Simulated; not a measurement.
**C$_{2}$H$_{10}$AlN: geometry relaxation (part 1 of 2)**

System: C$_{2}$H$_{10}$AlN.
Method: RKS PBE0-D4/def2-TZVP.

The geometry is a transition state displaced along its imaginary mode. The reaction was set up to form Al1–N6 and H2–H5 and to break Al1–H2 and H5–N6 (atoms counted from 1 in the order of the input); sticks are drawn by distance alone. Figures and captions count atoms from 1; the log counts them from 0 in places.

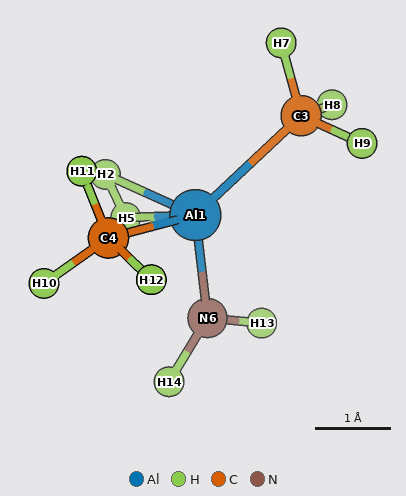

**Figure 1.** The input geometry (ball-and-stick view, seen at a tilt; atoms are numbered from 1 in the order of the input). Sticks mark near contacts. Bond lengths as drawn: Al–C 1.96 Å, Al–H 1.85 to 1.96 Å, Al–N 1.83 Å, C–H 1.09 to 1.10 Å, H–H 0.66 Å and H–N 1.01 Å.

**Summary**

| quantity | value |
| --- | --- |
| outcome | converged |
| total energy | −10319.0733 eV |
| mean-field energy | −10318.8803 eV |
| dispersion energy | −0.1930 eV |
| SCF solution under orbital rotations | stable |
| largest force (length of the vector) at the end | 0.002 eV/Å |
| dipole moment | 0.70 D |
| hardware | 4 threads of Arm Neoverse V2, 23 GiB of memory available, shared host |
| wall time | 56 s (CPU time 3.3 min) |
| peak memory | 0.46 GiB |

**Input**
```yaml
crystal:
  periodic: [false, false, false]
  atoms:
    - {symbol: Al, position_ang: [0.000829, -0.012736, -0.007791]}
    - {symbol: H, position_ang: [0.223325, 1.738551, 0.837675]}
    - {symbol: C, position_ang: [-0.185558, 0.392251, -1.915593]}
    - {symbol: C, position_ang: [1.444595, -1.102577, 0.744749]}
    - {symbol: H, position_ang: [-0.348562, 1.470643, 1.038376]}
    - {symbol: N, position_ang: [-1.524714, 0.116248, 1.000785]}
    - {symbol: H, position_ang: [0.735177, 0.690658, -2.423082]}
    - {symbol: H, position_ang: [-0.938272, 1.160933, -2.112436]}
    - {symbol: H, position_ang: [-0.534273, -0.523385, -2.415497]}
    - {symbol: H, position_ang: [1.513109, -1.023786, 1.832960]}
    - {symbol: H, position_ang: [2.438493, -0.911282, 0.333963]}
    - {symbol: H, position_ang: [1.211775, -2.153692, 0.521243]}
    - {symbol: H, position_ang: [-2.409513, 0.437300, 0.643639]}
    - {symbol: H, position_ang: [-1.626311, -0.279324, 1.920811]}
basis:
  gaussian: {orbitals: def2-TZVP}
hamiltonian: {xc: pbe0, dispersion: d4}
relax: {f_tol: 0.005, max_steps: 200}
```

Launch command:
```bash
dft run in.yaml --threads 4 --pin off --events-out ev --progress --plain --max-ram 9574MiB
```

**Output**
```
Functional definition: PBE0
  name "PBE0"
  cite "Adamo & Barone, J. Chem. Phys. 110, 6158 (1999) doi:10.1063/1.478522"
  cite "Perdew, Burke & Ernzerhof, Phys. Rev. Lett. 77, 3865 (1996) doi:10.1103/PhysRevLett.77.3865"
  parent pbe
  parameter a = 0.25
  parameter kappa = 0.804
  parameter beta = 0.06672455060314922
  exchange = (1 - a)*pbe_x(kappa = kappa, mu = beta*pi^2/3) + a*exact_x
  correlation = pbe_c(beta = beta)
1234 factors; their error is unknown
mean field evaluation 1: about -10301.2318 eV, gradient 9.0e1 eV
mean field evaluation 2: about -10288.7780 eV, gradient 1.1e2 eV
mean field evaluation 4: about -10317.9377 eV, gradient 6.8e0 eV
mean field evaluation 8: about -10318.0382 eV, gradient 2.4e-2 eV
mean field evaluation 16: about -10318.0423 eV, gradient 3.8e-5 eV
mean field -10318.04230193 eV, -379.1810607755 hartree, gradient 3.8e-5 eV, S^2 0.000000; 0 other end points of the search recorded, 0 dependent functions left out
the calculation of the forces begins
reference -10318.04233768 eV, -379.1810620893 hartree; 21, 21 occupied and 169, 169 virtual orbitals, 1234 factors
relax step   1: F+E_penalty+E_count = -10318.24078162 eV  Δ(F+E_penalty+E_count) = +0.000e0 eV  max|allowed force component| = 5.055e0 eV/Å  Δτ_max = 0.0000 Å  (26 SCF iters, accepted)
these checks for a lower state are left out or cut short: starts, cluster_reference, orbital_swaps, neighbouring_geometries, increment
1234 factors; their error is unknown
mean field -10318.56915245 eV, -379.2004221751 hartree, gradient 9.3e-6 eV, S^2 0.000000; 0 other end points of the search recorded, 0 dependent functions left out
[... from here on the field's lines of each further geometry are left out, up to the last ...]
relax step   2: F+E_penalty+E_count = -10318.76733502 eV  Δ(F+E_penalty+E_count) = -5.266e-1 eV  max|allowed force component| = 7.360e-1 eV/Å  Δτ_max = 0.1945 Å  (30 SCF iters, accepted)
relax step   3: F+E_penalty+E_count = -10318.93797765 eV  Δ(F+E_penalty+E_count) = -1.706e-1 eV  max|allowed force component| = 6.969e-1 eV/Å  Δτ_max = 0.1941 Å  (30 SCF iters, accepted)
relax step   4: F+E_penalty+E_count = -10319.03013778 eV  Δ(F+E_penalty+E_count) = -9.216e-2 eV  max|allowed force component| = 4.271e-1 eV/Å  Δτ_max = 0.1932 Å  (29 SCF iters, accepted)
relax step   5: F+E_penalty+E_count = -10319.05187257 eV  Δ(F+E_penalty+E_count) = -2.173e-2 eV  max|allowed force component| = 2.535e-1 eV/Å  Δτ_max = 0.2000 Å  (29 SCF iters, accepted)
relax step   6: F+E_penalty+E_count = -10319.06655272 eV  Δ(F+E_penalty+E_count) = -1.468e-2 eV  max|allowed force component| = 2.581e-1 eV/Å  Δτ_max = 0.1887 Å  (29 SCF iters, accepted)
relax step   7: F+E_penalty+E_count = -10319.06974332 eV  Δ(F+E_penalty+E_count) = -3.191e-3 eV  max|allowed force component| = 1.097e-1 eV/Å  Δτ_max = 0.0455 Å  (29 SCF iters, accepted)
relax step   8: F+E_penalty+E_count = -10319.07170640 eV  Δ(F+E_penalty+E_count) = -1.963e-3 eV  max|allowed force component| = 1.649e-2 eV/Å  Δτ_max = 0.0326 Å  (29 SCF iters, accepted)
relax step   9: F+E_penalty+E_count = -10319.07213410 eV  Δ(F+E_penalty+E_count) = -4.277e-4 eV  max|allowed force component| = 5.079e-3 eV/Å  Δτ_max = 0.0268 Å  (29 SCF iters, accepted)
relax step  10: F+E_penalty+E_count = -10319.07099786 eV  Δ(F+E_penalty+E_count) = +1.136e-3 eV  max|allowed force component| = 1.528e-1 eV/Å  Δτ_max = 0.1063 Å  (28 SCF iters, rejected (line search))
relax step  11: F+E_penalty+E_count = -10319.07177152 eV  Δ(F+E_penalty+E_count) = +3.626e-4 eV  max|allowed force component| = 1.366e-1 eV/Å  Δτ_max = 0.0243 Å  (30 SCF iters, rejected (line search))
relax step  12: F+E_penalty+E_count = -10319.07228953 eV  Δ(F+E_penalty+E_count) = -1.554e-4 eV  max|allowed force component| = 5.489e-3 eV/Å  Δτ_max = 0.0121 Å  (30 SCF iters, accepted)
relax step  13: F+E_penalty+E_count = -10319.07198112 eV  Δ(F+E_penalty+E_count) = +3.084e-4 eV  max|allowed force component| = 1.119e-1 eV/Å  Δτ_max = 0.0958 Å  (28 SCF iters, rejected (line search))
relax step  14: F+E_penalty+E_count = -10319.07273136 eV  Δ(F+E_penalty+E_count) = -4.418e-4 eV  max|allowed force component| = 6.016e-3 eV/Å  Δτ_max = 0.0466 Å  (28 SCF iters, accepted)
relax step  15: F+E_penalty+E_count = -10319.07290920 eV  Δ(F+E_penalty+E_count) = -1.778e-4 eV  max|allowed force component| = 4.365e-2 eV/Å  Δτ_max = 0.0488 Å  (29 SCF iters, accepted)
relax step  16: F+E_penalty+E_count = -10319.07303886 eV  Δ(F+E_penalty+E_count) = -1.297e-4 eV  max|allowed force component| = 2.006e-2 eV/Å  Δτ_max = 0.0049 Å  (31 SCF iters, accepted)
relax step  17: F+E_penalty+E_count = -10319.07313206 eV  Δ(F+E_penalty+E_count) = -9.321e-5 eV  max|allowed force component| = 2.069e-3 eV/Å  Δτ_max = 0.0097 Å  (30 SCF iters, accepted)
relax step  18: F+E_penalty+E_count = -10319.07322398 eV  Δ(F+E_penalty+E_count) = -9.192e-5 eV  max|allowed force component| = 4.828e-3 eV/Å  Δτ_max = 0.0290 Å  (28 SCF iters, accepted)
relax step  19: F+E_penalty+E_count = -10319.07325073 eV  Δ(F+E_penalty+E_count) = -2.675e-5 eV  max|allowed force component| = 1.983e-2 eV/Å  Δτ_max = 0.0358 Å  (28 SCF iters, accepted)
relax step  20: F+E_penalty+E_count = -10319.07327576 eV  Δ(F+E_penalty+E_count) = -2.503e-5 eV  max|allowed force component| = 5.896e-3 eV/Å  Δτ_max = 0.0037 Å  (31 SCF iters, accepted)
relax step  21: F+E_penalty+E_count = -10319.07328233 eV  Δ(F+E_penalty+E_count) = -6.569e-6 eV  max|allowed force component| = 3.022e-3 eV/Å  Δτ_max = 0.0044 Å  (31 SCF iters, accepted)
the calculation of the forces begins
reference -10318.88028214 eV, -379.2118559802 hartree; 21, 21 occupied and 169, 169 virtual orbitals, 1234 factors
relax step  22: F+E_penalty+E_count = -10319.07328311 eV  Δ(F+E_penalty+E_count) = -7.766e-7 eV  max|allowed force component| = 1.727e-3 eV/Å  Δτ_max = 0.0073 Å  (31 SCF iters, accepted)
```

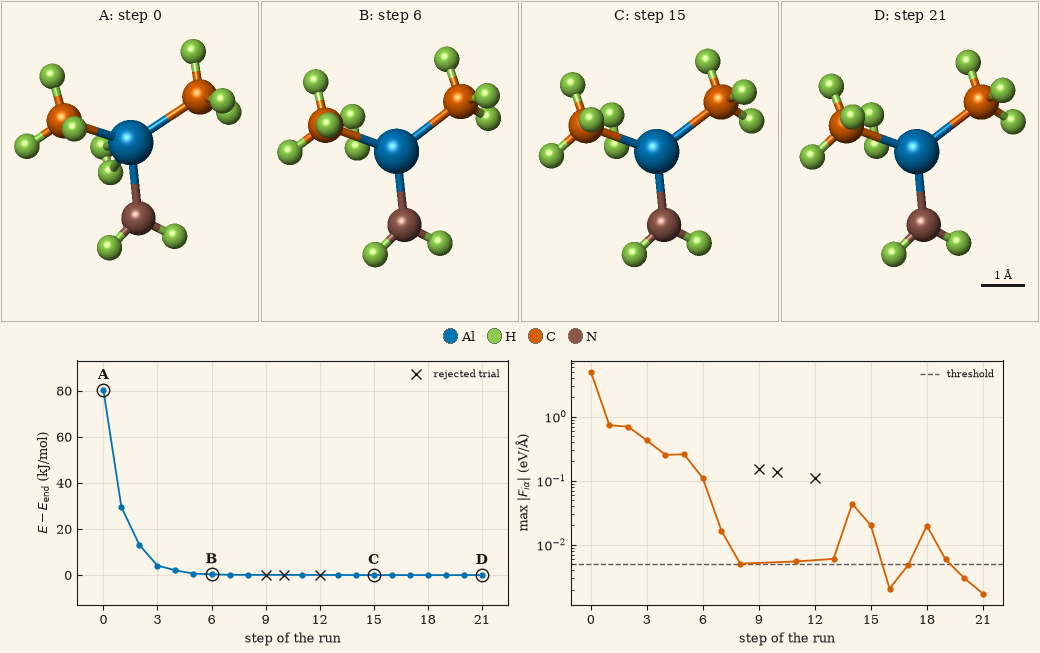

**Figure 2.** Frames of the relaxation (ball-and-stick view, seen at a tilt) above the curves, on which the letters mark them (the first geometry is step 0 here and step 1 in the log).

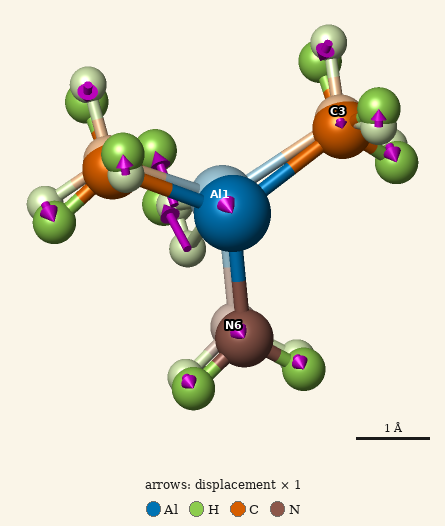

**Figure 3.** Start (faint) and end (solid) with the displacements as pink arrows, at true length (ball-and-stick view, seen at a tilt). The two geometries are laid on each other by the best rigid fit. H5 moves most after the best rigid fit: 0.93 Å. Largest moves by element: H 0.93 Å, Al 0.38 Å, N 0.33 Å, C 0.14 Å. Among the contacts that change: Al1–H2 1.957 → 2.845 Å, Al1–H5 1.849 → 2.695 Å, H2–H5 0.663 → 0.749 Å, Al1–N6 1.833 → 1.777 Å. Among the angles that change: Al1–C3–H7 115.4° → 111.6°, Al1–C3–H9 107.5° → 111.0°, C3–Al1–N6 116.2° → 118.2°. Over 21 geometry steps the energy falls by 80.3 kJ/mol. The largest force component goes from 5.1 to 0.0017 eV/Å. The line search rejected the trial steps at points 9, 10, 12 (counted from 0) and went back. (Atoms are counted from 1 in the order of the input.)

```
1234 factors; their error is unknown
mean field -10318.88024540 eV, -379.2118546302 hartree, gradient 3.8e-5 eV, S^2 0.000000; 1 other end points of the search recorded, 0 dependent functions left out
the calculation of the forces begins
reference -10318.88028214 eV, -379.2118559802 hartree; 21, 21 occupied and 169, 169 virtual orbitals, 1234 factors
Total energy: -10319.07331984 eV, -379.2189499851 hartree
Atom 0 at    -0.237523    -0.306063    -0.026021 Å, force    -0.000607     0.001087     0.001113 eV/Å
Atom 1 at     0.956973     2.188260     0.640567 Å, force     0.000399    -0.000047    -0.000258 eV/Å
Atom 2 at    -0.297877     0.315588    -1.877421 Å, force    -0.000847    -0.001038     0.000395 eV/Å
Atom 3 at     1.325234    -1.167190     0.770243 Å, force    -0.001020     0.000357     0.000033 eV/Å
Atom 4 at     0.304669     2.124827     1.003775 Å, force    -0.000301     0.000025     0.000168 eV/Å
Atom 5 at    -1.709307    -0.159600     0.958289 Å, force     0.000560    -0.001727    -0.001560 eV/Å
Atom 6 at     0.597120     0.888739    -2.138966 Å, force     0.001294     0.000627    -0.000093 eV/Å
Atom 7 at    -1.167071     0.947455    -2.079457 Å, force    -0.000779     0.000658     0.000056 eV/Å
Atom 8 at    -0.341192    -0.528310    -2.574368 Å, force     0.000158    -0.000797    -0.000942 eV/Å
Atom 9 at     1.248780    -1.251482     1.857726 Å, force    -0.000233    -0.000008     0.001310 eV/Å
Atom 10 at     2.245661    -0.620092     0.543583 Å, force     0.001485     0.000988    -0.000468 eV/Å
Atom 11 at     1.460199    -2.179833     0.375139 Å, force     0.000147    -0.001223    -0.000719 eV/Å
Atom 12 at    -2.582093     0.227871     0.638473 Å, force    -0.000243     0.001511     0.000158 eV/Å
Atom 13 at    -1.803475    -0.480368     1.908239 Å, force    -0.000013    -0.000412     0.000808 eV/Å
Dipole moment:    -0.094362     0.062842     0.093074 e Å
```

**Trajectory as extended XYZ (Å, eV, eV/Å), 22 frames, from step=1 to step=22**
```
14
Properties=species:S:1:pos:R:3:forces:R:3 step=1 energy=-10318.24078
Al    0.0008   -0.0127   -0.0078   -0.5700  -0.6506  -0.0149
H     0.2233    1.7386    0.8377    5.0546   2.7184  -1.5776
C    -0.1856    0.3923   -1.9156   -0.0267   0.0047   0.0619
C     1.4446   -1.1026    0.7447   -0.0713   0.0410   0.0058
H    -0.3486    1.4706    1.0384   -3.9966  -1.3950   1.6703
N    -1.5247    0.1162    1.0008   -0.2034  -0.7334  -0.2926
H     0.7352    0.6907   -2.4231    0.0308   0.0106   0.0527
H    -0.9383    1.1609   -2.1124   -0.0034   0.0135  -0.0034
H    -0.5343   -0.5234   -2.4155    0.0266   0.0734   0.0549
H     1.5131   -1.0238    1.8330    0.0053   0.0070   0.0278
H     2.4385   -0.9113    0.3340   -0.0027   0.0595  -0.0309
H     1.2118   -2.1537    0.5212    0.0053   0.0775   0.0147
H    -2.4095    0.4373    0.6436   -0.1021  -0.1321   0.0493
H    -1.6263   -0.2793    1.9208   -0.1464  -0.0946  -0.0179
14
Properties=species:S:1:pos:R:3:forces:R:3 step=2 energy=-10318.76734
Al   -0.0425   -0.0468   -0.0004   -0.4788  -0.4505   0.0408
H     0.3851    1.8372    0.7936    0.7360   0.4474  -0.2009
C    -0.1950    0.3936   -1.9024   -0.0286  -0.0019   0.0444
C     1.4303   -1.0968    0.7499   -0.0538   0.0183   0.0091
H    -0.2707    1.5435    1.0315   -0.2917   0.2392   0.3132
N    -1.5756    0.0370    0.9875    0.2818  -0.2735  -0.3289
H     0.7363    0.6927   -2.3918    0.0102   0.0013   0.0823
H    -0.9418    1.1660   -2.1070   -0.0028   0.0067   0.0080
H    -0.5363   -0.5160   -2.4146    0.0045   0.0389  -0.0076
H     1.5083   -1.0180    1.8379   -0.0067   0.0100   0.0096
H     2.4178   -0.8882    0.3289   -0.0482   0.0612  -0.0225
H     1.2137   -2.1503    0.5274    0.0265   0.0159   0.0228
H    -2.4561    0.3811    0.6416   -0.0574  -0.0714   0.0418
H    -1.6735   -0.3351    1.9177   -0.0910  -0.0417  -0.0121
14
Properties=species:S:1:pos:R:3:forces:R:3 step=3 energy=-10318.93798
Al   -0.0949   -0.1123   -0.0051   -0.3878  -0.2206   0.1141
H     0.5500    1.9253    0.7417   -0.4997  -0.1343   0.2315
C    -0.2215    0.3879   -1.8911    0.0058  -0.0355  -0.0216
C     1.4053   -1.1035    0.7634    0.0042  -0.0395  -0.0256
H    -0.1386    1.6745    1.0239    0.6969   0.4421  -0.1800
N    -1.6117   -0.0270    0.9736    0.2696  -0.1232  -0.2344
H     0.7286    0.7044   -2.3335   -0.0262  -0.0147   0.0462
H    -0.9577    1.1737   -2.0845    0.0050  -0.0051   0.0255
H    -0.5506   -0.4977   -2.4523    0.0296   0.0704   0.0004
H     1.4830   -1.0048    1.8502   -0.0199   0.0155  -0.0112
H     2.3782   -0.8433    0.3341   -0.0547   0.0111   0.0035
H     1.2435   -2.1705    0.5548    0.0483   0.0614   0.0239
H    -2.4967    0.3042    0.6262   -0.0266  -0.0223   0.0295
H    -1.7166   -0.4110    1.8984   -0.0447  -0.0052  -0.0018
14
Properties=species:S:1:pos:R:3:forces:R:3 step=4 energy=-10319.03014
Al   -0.1561   -0.1952   -0.0141   -0.0456  -0.0509  -0.0003
H     0.6724    2.0246    0.7222   -0.3463  -0.1008   0.1562
C    -0.2405    0.3736   -1.8832    0.0008  -0.0686  -0.0690
C     1.3833   -1.1149    0.7662    0.0225  -0.0962  -0.0344
H    -0.0039    1.8129    1.0189    0.4271   0.2318  -0.1323
N    -1.6506   -0.0975    0.9578    0.0485  -0.0647  -0.0657
H     0.7248    0.7097   -2.2789   -0.0582  -0.0352   0.0565
H    -0.9672    1.1726   -2.0581   -0.0006  -0.0161   0.0196
H    -0.5539   -0.4818   -2.4993    0.0388   0.1027   0.0211
H     1.4551   -0.9915    1.8510   -0.0235   0.0018  -0.0145
H     2.3407   -0.8045    0.3322   -0.0887  -0.0067   0.0119
H     1.2841   -2.1936    0.5751    0.0516   0.1013   0.0345
H    -2.5335    0.2499    0.6201   -0.0056  -0.0065   0.0214
H    -1.7547   -0.4644    1.8898   -0.0209   0.0082  -0.0049
14
Properties=species:S:1:pos:R:3:forces:R:3 step=5 energy=-10319.05187
Al   -0.1677   -0.2204   -0.0218   -0.1869  -0.2535  -0.0259
H     0.7256    2.0981    0.7343   -0.0905   0.0222   0.0683
C    -0.2544    0.3436   -1.8928    0.0401   0.1240   0.0218
C     1.3702   -1.1434    0.7583    0.0580   0.1051   0.0459
H     0.0628    1.9906    1.0818    0.1560   0.0099  -0.0912
N    -1.6699   -0.1546    0.9367    0.0850   0.0434  -0.0287
H     0.7121    0.7105   -2.2551   -0.0396  -0.0093  -0.0035
H    -0.9915    1.1370   -2.0540    0.0206  -0.0250  -0.0066
H    -0.5380   -0.4931   -2.5418    0.0132   0.0038   0.0482
H     1.4208   -1.0208    1.8452    0.0054  -0.0126  -0.0295
H     2.3181   -0.7879    0.3401   -0.0238  -0.0210   0.0244
H     1.3217   -2.2206    0.5607   -0.0256   0.0390  -0.0160
H    -2.5424    0.2354    0.6224   -0.0350   0.0133  -0.0508
H    -1.7674   -0.4745    1.8856    0.0230  -0.0393   0.0437
14
Properties=species:S:1:pos:R:3:forces:R:3 step=6 energy=-10319.06655
Al   -0.2358   -0.3137   -0.0319    0.2581   0.0558  -0.1277
H     0.8732    2.1200    0.6538    0.0515   0.0149  -0.0231
C    -0.2762    0.3501   -1.8751    0.0438  -0.0666  -0.0787
C     1.3483   -1.1376    0.7752    0.0564  -0.0850  -0.0622
H     0.2247    2.0677    1.0232   -0.0387  -0.0046   0.0210
N    -1.7155   -0.2142    0.9316   -0.1918   0.0140   0.1258
H     0.6995    0.7479   -2.1856   -0.1152  -0.0701   0.0450
H    -1.0149    1.1452   -2.0174    0.0016  -0.0365   0.0083
H    -0.5293   -0.4556   -2.5803    0.0422   0.1218   0.0859
H     1.3815   -1.0021    1.8611   -0.0210  -0.0193  -0.0286
H     2.2785   -0.7233    0.3633   -0.1287  -0.0579   0.0332
H     1.3714   -2.2212    0.5846    0.0128   0.1587   0.0329
H    -2.5901    0.1732    0.6170   -0.0012   0.0018  -0.0420
H    -1.8151   -0.5366    1.8803    0.0302  -0.0272   0.0103
```
